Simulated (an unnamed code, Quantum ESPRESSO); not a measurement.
# BaTiO3 [001], rhombohedral: pulling along c

The c axis is held at a set length while the cell relaxes sideways. How do the lateral strain and the stress follow? The strained cell has c along the load; unstrained it is a = 5.6346 Å, b = 5.6346 Å, c = 6.9250 Å, α = 90.00°, β = 90.00°, γ = 120.00°, with 15 atoms.

Calculated with the unnamed code, PBEsol, PAW files of the set soft_1, cutoff 600 eV, Fermi–Dirac smearing 0.02 eV, k-mesh 6×6×4, no spin polarisation, no spin-orbit coupling.

```
ε_c (%)   a (Å)   c (Å)  ε_a (%)  σ (GPa, tension positive)
     −3  5.6595  6.7173    0.442                      −8.14
     −2  5.6501  6.7865    0.275                      −5.22
      0  5.6346  6.9250    0.000                       0.00
      1  5.6283  6.9943   −0.112                       2.28
      2  5.6224  7.0635   −0.217                       4.33
      3  5.6173  7.1328   −0.306                       6.17
```

**Question.** Fit both responses and give the free strain and the stress at −1 %, a row left out above.

Least squares with y = y0 + y1 ε + y2 ε² (ε in %) gives ε_a = 0.001 + (−0.1240) ε + (0.0074) ε² and σ = 0.00 + (2.386) ε + (−0.110) ε² GPa. The linear terms put the ratio of free to applied strain at −0.124 and the Young modulus at 239 GPa.

At −1 % the free strain comes out as 0.133 %. The run itself gives 0.128 %, so the estimate misses by 0.005 %; the fitted rows themselves lie up to 0.004 % off the law.

The stress comes out as −2.50 GPa. The run itself gives −2.50 GPa, so the estimate misses by 0.00 GPa, a rounding's worth.

The negative ε² term means that the crystal stiffens in compression and softens in tension.

The same fit over all rows at other levels or in other programs gives the strain ratio = −0.121 with PBEsol (Quantum ESPRESSO, GBRV).

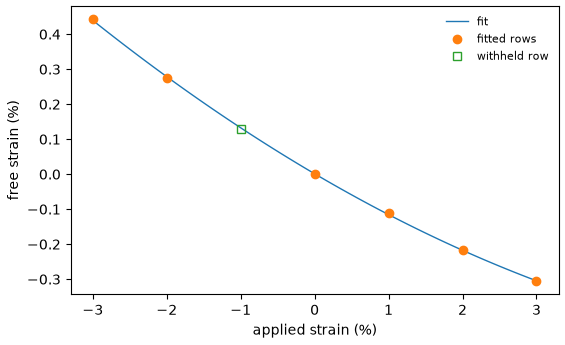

The fitted law, the rows behind it and the withheld row.

Measured cost of this study's runs, whether or not they are used above (PBEsol, BaTiO3), on shared hosts:

| program | run | atoms | k-mesh | cutoff | hardware | runs | wall time |
| --- | --- | --- | --- | --- | --- | --- | --- |
| unnamed code | cell relaxation and bands | 15 | 6×6×4 | 600 eV | 4 threads of Arm Neoverse V2 | 4 | 85 s to 3.7 min each |
| unnamed code | cell relaxation | 5 | 7×7×7 | 600 eV | 4 threads of Arm Neoverse V1 | 1 | 24 s |
| unnamed code | cell relaxation and bands | 15 | 6×6×4 | 600 eV | 4 threads of Arm Neoverse V1 | 3 | 2.9 to 3.3 min each |

[Logs are printed without paths, hosts, clocks, repeated set-up lines and the standing remarks that a program may print on its own settings, such as how far it seeks lower states.]

[This study's Quantum ESPRESSO runs used version 7.5.]
